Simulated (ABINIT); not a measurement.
# PbI2 (P-3m1): making up for missing bands, part 2 of 2

Aim: few bands, with and without a completion of the sum over empty states, for PbI2 (P-3m1).

ABINIT 10.8.3; PBE and many-body steps on it, plane waves. Known limits of the many-body steps: not at the basis limit; exchange with frozen shells missing; no spin-orbit coupling; coarse k mesh.

So far. Step 3 (Screening, 3×3×2 mesh, 281 bands, screening to 152.4 eV): Local fields lower ε∞ by 20 %. On a Γ-centred mesh this coarse the value itself is usually too large, while a short band sum pulls it down. Step 4 (281 bands): The gap on the mesh goes from 2.22 eV to 2.91 eV, a correction of +0.69 eV.

## Step 6: 37 bands

This step: G0W0 on PBE, plane waves, norm-conserving pseudopotentials.

Contents of run.abi:

```
acell 3*1.0 Angstrom
rprim 
  4.554999999978 0.000000000005 0.000000000000
  -2.277499999993 3.944745714217 0.000000000000
  0.000000000000 0.000000000000 6.977000000000
ntypat 2
znucl 82 53
natom 3
typat 1 2 2
xred 
  0.000000000000 0.000000000000 0.000000000000
  0.333333333333 0.666666666667 0.265000000000
  0.666666666667 0.333333333333 0.735000000000
pp_dirpath "pseudos"
pseudos "Pb.upf, I.upf"
ecut 31
ngkpt 3 3 2
nshiftk 1
shiftk 0 0 0
kptopt 1
chksymbreak 0
istwfk *1
occopt 1
irdwfk 1
optdriver 4
nband 37
gwcalctyp 0
ecutsigx 31
symsigma 1
nkptgw 2
kptgw 
  0.0000000000 0.0000000000 0.5000000000
  0.0000000000 0.0000000000 0.0000000000
bdgw 
  12 17
  12 17
ecuteps 5.6
irdscr 1
ppmodel 1
indata_prefix "in"
outdata_prefix "out"
tmpdata_prefix "tmp"
```

The run is started by

```console
$ OMP_NUM_THREADS=1 mpirun -n 8 abinit run.abi > log
```

Numbers of over 12 decimals in the logs are rounded to 6 here.

What it wrote:

```text
.Version 10.8.3 of ABINIT. v10.8.2 released Aug 2026.

 Symmetries : space group P-3 m 1 (#164); Bravais hP (primitive hexag.)
[... echo of the input left out ...]
== DATASET  1 ==================================================================
-   mpi_nproc: 8, omp_nthreads: 1 (-1 if OMP is not activated)

--- !DatasetInfo
iteration_state: {dtset: 1, }
dimensions: {natom: 3, nkpt: 6, mband: 37, nsppol: 1, nspinor: 1, nspden: 1, mpw: 7018, }
cutoff_energies: {ecut:  31.0, pawecutdg:  -1.0, }
electrons: {nelect:   2.80000000E+01, charge:   0.00000000E+00, occopt:   1.00000000E+00, tsmear:   1.00000000E-02, }

 SIGMA: Calculation of the GW corrections

 Based on a program developped by R.W. Godby, V. Olevano, G. Onida, and L. Reining.
 Incorporated in ABINIT by V. Olevano, G.-M. Rignanese, and M. Torrent.
.Using double precision arithmetic ; gwpc =  8

[... cell and pseudopotentials left out ...]
--------------------------------------------------------------------------------

 ==== K-mesh for the wavefunctions ====
 Number of points in the irreducible wedge :     6
[... list of points left out ...]
 Together with 12 symmetry operations and time-reversal symmetry
 yields    18 points in the full Brillouin Zone.

 ==== Q-mesh for screening function ====
 Number of points in the irreducible wedge :     6
[... list of points left out ...]
 Together with 12 symmetry operations and time-reversal symmetry
 yields    18 points in the full Brillouin Zone.

 vcoul_init : cutoff-mode = AUXILIARY_FUNCTION
 q-points for optical limit:   1
     1)      0.000010    0.000020    0.000030
 setmesh: FFT mesh size selected  =    40x   40x   72
          total number of points  =       115200

 Number of electrons calculated from density =   28.0000; Expected =   28.0000
[...]
number of omega for Sigma on real axis              0
 max omega for Sigma on real axis  [eV]           0.00
 zcut for avoiding poles [eV]                     0.10

 EPSILON^-1 parameters (SCR file):
 dimension of the eps^-1 matrix on file            537
 dimension of the eps^-1 matrix used               537
 number of plane-waves for wavefunctions          6957
 number of bands                                    37
 number of q-points in IBZ                           6
 number of frequencies                               2
 number of real frequencies                          1
 number of imag frequencies                          1

 matrix elements of self-energy operator (all in [eV])

 Perturbative Calculation

--- !SelfEnergy_ee
iteration_state: {dtset: 1, }
kpoint     : [   0.000,    0.000,    0.500, ]
spin       : 1
KS_gap     :    2.221
QP_gap     :    2.680
Delta_QP_KS:    0.459
data: !SigmaeeData |
     Band     E0 <VxcDFT>   SigX SigC(E0)      Z dSigC/dE  Sig(E)    E-E0       E
       12   0.543 -11.450 -14.019   2.729   0.784  -0.275 -11.325   0.125   0.669
       13   0.543 -11.450 -14.019   2.729   0.784  -0.275 -11.325   0.125   0.669
       14   1.299 -11.859 -13.771   2.204   0.795  -0.258 -11.626   0.233   1.532
[...]
--- !SelfEnergy_ee
iteration_state: {dtset: 1, }
kpoint     : [   0.000,    0.000,    0.000, ]
spin       : 1
KS_gap     :    3.170
QP_gap     :    3.817
Delta_QP_KS:    0.648
data: !SigmaeeData |
     Band     E0 <VxcDFT>   SigX SigC(E0)      Z dSigC/dE  Sig(E)    E-E0       E
[...]
16   4.664 -10.191  -7.064  -2.019   0.810  -0.234  -9.294   0.897   5.561
       17   4.664 -10.191  -7.064  -2.019   0.810  -0.234  -9.294   0.897   5.561

== END DATASET(S) ==============================================================
================================================================================

 -outvars: echo values of variables after computation  --------
           etotal      0.0000000000E+00
            nband          37
             nkpt           6
          spgroup         164
 [... the other variables as echoed above ...]

 Calculation completed.
```

The job ended after 10 s (8 MPI ranks of Intel Xeon Platinum 8259CL at 2.50GHz (Skylake/Cascade Lake), shared host; peak memory 1.8 GiB).

This step gave:

| Property | Result |
| --- | --- |
| G0W0 gap on the points computed | 2.680 eV |
| starting gap on the mesh | 2.221 eV |
| k of the valence top | 0, 0, 0.5 |
| k of the conduction bottom | 0, 0, 0.5 |
| Z at the valence top | 0.795 |
| Z at the conduction bottom | 0.818 |
| least direct G0W0 gap on the computed points | 2.680 eV |

Against G0W0 in ABINIT (3×3×2 mesh, 281 bands, screening to 152.4 eV, Godby-Needs plasmon pole), the gap moves by −0.234 eV.

## Step 7: Screening, 3×3×2 mesh, 37 bands, screening to 152.4 eV

This step: RPA screening on PBE, plane waves, norm-conserving pseudopotentials.

Changes to run.abi since step 6:

```diff
@@ -24,17 +24,10 @@
 irdwfk 1
-optdriver 4
+optdriver 3
 nband 37
-gwcalctyp 0
-ecutsigx 31
-symsigma 1
-nkptgw 2
-kptgw 
-  0.0000000000 0.0000000000 0.5000000000
-  0.0000000000 0.0000000000 0.0000000000
-bdgw 
-  12 17
-  12 17
 ecuteps 5.6
-irdscr 1
-ppmodel 1
+inclvkb 2
+awtr 1
+symchi 1
+gwcomp 1
+gwencomp 2
 indata_prefix "in"
```

What it wrote:

```text
.Version 10.8.3 of ABINIT. v10.8.2 released Aug 2026.

 Symmetries : space group P-3 m 1 (#164); Bravais hP (primitive hexag.)
[... echo of the input left out ...]
== DATASET  1 ==================================================================
-   mpi_nproc: 8, omp_nthreads: 1 (-1 if OMP is not activated)

--- !DatasetInfo
iteration_state: {dtset: 1, }
dimensions: {natom: 3, nkpt: 6, mband: 37, nsppol: 1, nspinor: 1, nspden: 1, mpw: 7018, }
cutoff_energies: {ecut:  31.0, pawecutdg:  -1.0, }
[...]
--------------------------------------------------------------------------------
[... chi0 elements left out ...]
 For q-point:  0.000010 0.000020 0.000030
  dielectric constant =   6.1689
  dielectric constant without local fields =   7.5909

  Average fulfillment of the sum rule on Im[epsilon] for q-point    1 :    200.92  [%]
[... wings left out ...]
  q-point number  2        q = ( 0.333333, 0.000000, 0.000000) [r.l.u.]
--------------------------------------------------------------------------------
[... chi0 elements left out ...]
  Average fulfillment of the sum rule on Im[epsilon] for q-point    2 :    203.21  [%]

 [... 4 further q-points ...]
```

Run time: 22 s. Hardware: 8 MPI ranks; peak memory 1.5 GiB; 2.9 min of CPU time.

Numbers from this step:

| Property | Result |
| --- | --- |
| ε∞ with local fields, on this mesh, along the program's q direction | 6.169 |
| the same without local fields | 7.591 |
| plasma frequency | 17.55 eV |
| plane waves in the screening matrix | 537 |

## Step 8: 37 bands, completed

This step: G0W0 on PBE, plane waves, norm-conserving pseudopotentials.

Changes to run.abi since step 7:

```diff
@@ -24,8 +24,17 @@
 irdwfk 1
-optdriver 3
+optdriver 4
 nband 37
+gwcalctyp 0
+ecutsigx 31
+symsigma 1
+nkptgw 2
+kptgw 
+  0.0000000000 0.0000000000 0.5000000000
+  0.0000000000 0.0000000000 0.0000000000
+bdgw 
+  12 17
+  12 17
 ecuteps 5.6
-inclvkb 2
-awtr 1
-symchi 1
+irdscr 1
+ppmodel 1
 gwcomp 1
```

What it wrote:

```text
.Version 10.8.3 of ABINIT. v10.8.2 released Aug 2026.

 Symmetries : space group P-3 m 1 (#164); Bravais hP (primitive hexag.)
[... echo of the input left out ...]
== DATASET  1 ==================================================================
-   mpi_nproc: 8, omp_nthreads: 1 (-1 if OMP is not activated)

--- !DatasetInfo
iteration_state: {dtset: 1, }
dimensions: {natom: 3, nkpt: 6, mband: 37, nsppol: 1, nspinor: 1, nspden: 1, mpw: 7018, }
cutoff_energies: {ecut:  31.0, pawecutdg:  -1.0, }
[...]
Band     E0 <VxcDFT>   SigX SigC(E0)      Z dSigC/dE  Sig(E)    E-E0       E
[...]
16   4.664 -10.191  -7.064  -2.714   0.811  -0.232  -9.857   0.334   4.998
       17   4.664 -10.191  -7.064  -2.714   0.811  -0.232  -9.857   0.334   4.998

== END DATASET(S) ==============================================================
================================================================================

 -outvars: echo values of variables after computation  --------
           etotal      0.0000000000E+00
            nband          37
             nkpt           6
          spgroup         164
 [... the other variables as echoed above ...]

 Calculation completed.
```

Wall time 12 s (8 MPI ranks); peak memory 1.8 GiB; 89 s of CPU time.

This step gave:

| Quantity | Value |
| --- | --- |
| G0W0 gap on the points computed | 2.873 eV |
| starting gap on the mesh | 2.221 eV |
| k of the valence top | 0, 0, 0.5 |
| k of the conduction bottom | 0, 0, 0.5 |
| least direct G0W0 gap on the computed points | 2.873 eV |

Against G0W0 in ABINIT (3×3×2 mesh, 281 bands, screening to 152.4 eV, Godby-Needs plasmon pole), the gap moves by −0.041 eV.

## Step 9: Screening, 3×3×2 mesh, 108 bands, screening to 152.4 eV

This step: RPA screening on PBE, plane waves, norm-conserving pseudopotentials.

Changes to run.abi since step 8:

```diff
@@ -24,19 +24,8 @@
 irdwfk 1
-optdriver 4
-nband 37
-gwcalctyp 0
-ecutsigx 31
-symsigma 1
-nkptgw 2
-kptgw 
-  0.0000000000 0.0000000000 0.5000000000
-  0.0000000000 0.0000000000 0.0000000000
-bdgw 
-  12 17
-  12 17
+optdriver 3
+nband 108
 ecuteps 5.6
-irdscr 1
-ppmodel 1
-gwcomp 1
-gwencomp 2
+inclvkb 2
+awtr 1
+symchi 1
 indata_prefix "in"
```

What it wrote:

```text
.Version 10.8.3 of ABINIT. v10.8.2 released Aug 2026.

 Symmetries : space group P-3 m 1 (#164); Bravais hP (primitive hexag.)
[... echo of the input left out ...]
== DATASET  1 ==================================================================
-   mpi_nproc: 8, omp_nthreads: 1 (-1 if OMP is not activated)

--- !DatasetInfo
iteration_state: {dtset: 1, }
dimensions: {natom: 3, nkpt: 6, mband: 108, nsppol: 1, nspinor: 1, nspden: 1, mpw: 7018, }
cutoff_energies: {ecut:  31.0, pawecutdg:  -1.0, }
[...]
--------------------------------------------------------------------------------
[... chi0 elements left out ...]
 For q-point:  0.000010 0.000020 0.000030
  dielectric constant =   6.1297
  dielectric constant without local fields =   7.6654

  Average fulfillment of the sum rule on Im[epsilon] for q-point    1 :     82.56  [%]
[... wings left out ...]
  q-point number  2        q = ( 0.333333, 0.000000, 0.000000) [r.l.u.]
--------------------------------------------------------------------------------
[... chi0 elements left out ...]
  Average fulfillment of the sum rule on Im[epsilon] for q-point    2 :     91.77  [%]

 [... 4 further q-points ...]
```

The job ended after 32 s (8 MPI ranks; peak memory 1.7 GiB).

This step gave:

| Item | Value |
| --- | --- |
| ε∞ with local fields, on this mesh, along the program's q direction | 6.130 |
| the same without local fields | 7.665 |
| plasma frequency | 17.55 eV |
| plane waves in the screening matrix | 537 |

## Step 10: 108 bands

This step: G0W0 on PBE, plane waves, norm-conserving pseudopotentials.

Changes to run.abi since step 9:

```diff
@@ -24,8 +24,17 @@
 irdwfk 1
-optdriver 3
+optdriver 4
 nband 108
+gwcalctyp 0
+ecutsigx 31
+symsigma 1
+nkptgw 2
+kptgw 
+  0.0000000000 0.0000000000 0.5000000000
+  0.0000000000 0.0000000000 0.0000000000
+bdgw 
+  12 17
+  12 17
 ecuteps 5.6
-inclvkb 2
-awtr 1
-symchi 1
+irdscr 1
+ppmodel 1
 indata_prefix "in"
```

What it wrote:

```text
.Version 10.8.3 of ABINIT. v10.8.2 released Aug 2026.

 Symmetries : space group P-3 m 1 (#164); Bravais hP (primitive hexag.)
[... echo of the input left out ...]
== DATASET  1 ==================================================================
-   mpi_nproc: 8, omp_nthreads: 1 (-1 if OMP is not activated)

--- !DatasetInfo
iteration_state: {dtset: 1, }
dimensions: {natom: 3, nkpt: 6, mband: 108, nsppol: 1, nspinor: 1, nspden: 1, mpw: 7018, }
cutoff_energies: {ecut:  31.0, pawecutdg:  -1.0, }
[...]
Band     E0 <VxcDFT>   SigX SigC(E0)      Z dSigC/dE  Sig(E)    E-E0       E
[...]
16   4.664 -10.191  -7.064  -2.715   0.802  -0.247  -9.861   0.330   4.994
       17   4.664 -10.191  -7.064  -2.715   0.802  -0.247  -9.861   0.330   4.994

== END DATASET(S) ==============================================================
================================================================================

 -outvars: echo values of variables after computation  --------
           etotal      0.0000000000E+00
            nband         108
             nkpt           6
          spgroup         164
 [... the other variables as echoed above ...]

 Calculation completed.
```

Wall time 22 s (8 MPI ranks); peak memory 2.1 GiB; 2.8 min of CPU time.

This step gave:

```yaml
g0w0_gap_on_the_points_computed: 2.801 eV
starting_gap_on_the_mesh: 2.221 eV
k_of_the_valence_top: 0, 0, 0.5
k_of_the_conduction_bottom: 0, 0, 0.5
least_direct_g0w0_gap_on_the_computed_points: 2.801 eV
```

Against G0W0 in ABINIT (3×3×2 mesh, 281 bands, screening to 152.4 eV, Godby-Needs plasmon pole), the gap moves by −0.113 eV.

## Step 11: Screening, 3×3×2 mesh, 108 bands, screening to 152.4 eV

This step: RPA screening on PBE, plane waves, norm-conserving pseudopotentials.

Changes to run.abi since step 10:

```diff
@@ -24,17 +24,10 @@
 irdwfk 1
-optdriver 4
+optdriver 3
 nband 108
-gwcalctyp 0
-ecutsigx 31
-symsigma 1
-nkptgw 2
-kptgw 
-  0.0000000000 0.0000000000 0.5000000000
-  0.0000000000 0.0000000000 0.0000000000
-bdgw 
-  12 17
-  12 17
 ecuteps 5.6
-irdscr 1
-ppmodel 1
+inclvkb 2
+awtr 1
+symchi 1
+gwcomp 1
+gwencomp 2
 indata_prefix "in"
```

What it wrote:

```text
.Version 10.8.3 of ABINIT. v10.8.2 released Aug 2026.

 Symmetries : space group P-3 m 1 (#164); Bravais hP (primitive hexag.)
[... echo of the input left out ...]
== DATASET  1 ==================================================================
-   mpi_nproc: 8, omp_nthreads: 1 (-1 if OMP is not activated)

--- !DatasetInfo
iteration_state: {dtset: 1, }
dimensions: {natom: 3, nkpt: 6, mband: 108, nsppol: 1, nspinor: 1, nspden: 1, mpw: 7018, }
cutoff_energies: {ecut:  31.0, pawecutdg:  -1.0, }
[...]
--------------------------------------------------------------------------------
[... chi0 elements left out ...]
 For q-point:  0.000010 0.000020 0.000030
  dielectric constant =   6.1639
  dielectric constant without local fields =   7.6654

  Average fulfillment of the sum rule on Im[epsilon] for q-point    1 :    161.42  [%]
[... wings left out ...]
  q-point number  2        q = ( 0.333333, 0.000000, 0.000000) [r.l.u.]
--------------------------------------------------------------------------------
[... chi0 elements left out ...]
  Average fulfillment of the sum rule on Im[epsilon] for q-point    2 :    166.90  [%]

 [... 4 further q-points ...]
```

The job ended after 38 s (8 MPI ranks; peak memory 1.7 GiB; 5 min of CPU time).

Numbers from this step:

```yaml
eps_infinity_with_local_fields_on_this_mesh_along_the_program_s_q_direction: 6.164
the_same_without_local_fields: 7.665
plasma_frequency: 17.55 eV
plane_waves_in_the_screening_matrix: 537
```

## Step 12: 108 bands, completed

This step: G0W0 on PBE, plane waves, norm-conserving pseudopotentials.

Changes to run.abi since step 11:

```diff
@@ -24,8 +24,17 @@
 irdwfk 1
-optdriver 3
+optdriver 4
 nband 108
+gwcalctyp 0
+ecutsigx 31
+symsigma 1
+nkptgw 2
+kptgw 
+  0.0000000000 0.0000000000 0.5000000000
+  0.0000000000 0.0000000000 0.0000000000
+bdgw 
+  12 17
+  12 17
 ecuteps 5.6
-inclvkb 2
-awtr 1
-symchi 1
+irdscr 1
+ppmodel 1
 gwcomp 1
```

What it wrote:

```text
.Version 10.8.3 of ABINIT. v10.8.2 released Aug 2026.

 Symmetries : space group P-3 m 1 (#164); Bravais hP (primitive hexag.)
[... echo of the input left out ...]
== DATASET  1 ==================================================================
-   mpi_nproc: 8, omp_nthreads: 1 (-1 if OMP is not activated)

--- !DatasetInfo
iteration_state: {dtset: 1, }
dimensions: {natom: 3, nkpt: 6, mband: 108, nsppol: 1, nspinor: 1, nspden: 1, mpw: 7018, }
cutoff_energies: {ecut:  31.0, pawecutdg:  -1.0, }
[...]
Band     E0 <VxcDFT>   SigX SigC(E0)      Z dSigC/dE  Sig(E)    E-E0       E
[...]
16   4.664 -10.191  -7.064  -3.103   0.802  -0.247 -10.172   0.019   4.683
       17   4.664 -10.191  -7.064  -3.103   0.802  -0.247 -10.172   0.019   4.683

== END DATASET(S) ==============================================================
================================================================================

 -outvars: echo values of variables after computation  --------
           etotal      0.0000000000E+00
            nband         108
             nkpt           6
          spgroup         164
 [... the other variables as echoed above ...]

 Calculation completed.
```

The job ended after 23 s (8 MPI ranks; peak memory 2.1 GiB).

This step gave:

```
G0W0 gap on the points computed              : 2.898 eV
starting gap on the mesh                     : 2.221 eV
k of the valence top                         : 0, 0, 0.5
k of the conduction bottom                   : 0, 0, 0.5
least direct G0W0 gap on the computed points : 2.898 eV
```

Against G0W0 in ABINIT (3×3×2 mesh, 281 bands, screening to 152.4 eV, Godby-Needs plasmon pole), the gap moves by −0.016 eV.

## Step 13: Side by side

Times are wall times on 8 MPI ranks of Intel Xeon Platinum 8259CL at 2.50GHz (Skylake/Cascade Lake), shared host, good to a factor of about two. A run's time includes the screening step that it read.

```
                 run   mesh  bands  screening cutoff (eV)  DFT gap (eV)  gap on the mesh (eV)  direct (eV)  ε∞ used   time
           281 bands  3×3×2    281                  152.4         2.221                 2.914        2.914     6.14  2 min
            37 bands  3×3×2     37                  152.4         2.221                 2.680        2.680     6.08   21 s
 37 bands, completed  3×3×2     37                  152.4         2.221                 2.873        2.873     6.17   34 s
           108 bands  3×3×2    108                  152.4         2.221                 2.801        2.801     6.13   54 s
108 bands, completed  3×3×2    108                  152.4         2.221                 2.898        2.898     6.16   61 s
```

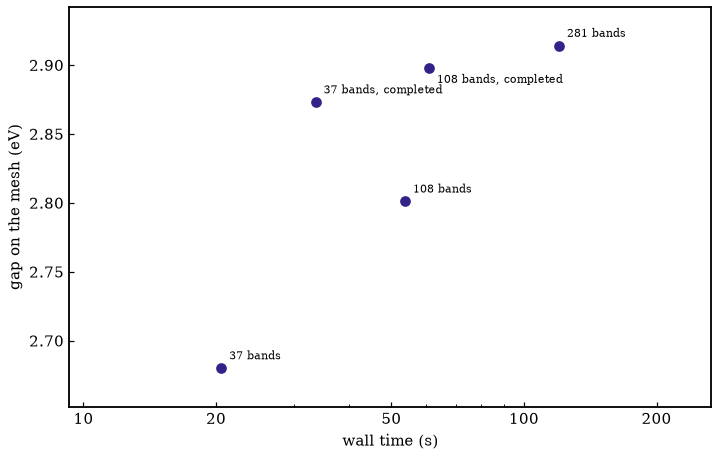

Result against wall time.

## Step 14: Outcome

* 281 bands: 2.914 eV
* 37 bands: 2.680 eV
* 37 bands, completed: 2.873 eV
* 108 bands: 2.801 eV
* 108 bands, completed: 2.898 eV

In words: 37 bands: −0.234 eV against 281 bands. 37 bands, completed: −0.041 eV against 281 bands. 108 bands: −0.113 eV against 281 bands. 108 bands, completed: −0.016 eV against 281 bands. The row with most bands is itself short of the limit, so it is no exact reference, and agreement of a truncated run with it can be a cancellation between the edges. In the G0W0 runs levels were corrected at 2 k points alone, so a gap called «on the mesh» is the least over those, and an edge elsewhere would be missed. The 3×3×2 mesh is coarse for this cell, which bears on the long-range parts of exchange and screening. Where an edge is built on 6p states of lead, bismuth or thallium, scalar-relativistic gaps usually stand too wide, by a few tenths to over one eV. The norm-conserving file of at least one element keeps a d shell over frozen s and p shells of the same row. Exchange with those shells is missing from the self-energy, an error of 0.3 to 0.9 eV in cases checked, whose sign depends on which edge lies on those atoms. The many-body steps are scalar-relativistic: spin-orbit coupling is not in them.

[Paths, hosts, dates, memory and timing lines, banners, echoed tables and standing remarks are left out of the program output.]

[Logs are printed without paths, hosts, clocks, repeated set-up lines and the standing remarks that a program may print on its own settings, such as how far it seeks lower states.]

[Runs of the session that timed out or met a known fault of the program may be left out.]

[Hosts, paths, dates, database ids (printed as entryN), source tags and the programs' standing remarks are cut or masked in the printed files.]

[G0W0 gaps are taken among the corrected bands and points alone; a level outside them can change the order at an edge.]

[Where the unnamed code stands beside ABINIT at settings called matched, ABINIT's density can come from a denser mesh and the files from another edition; pairs whose starting gaps differed by over 0.03 eV were left out, so agreement reads better than it is.]
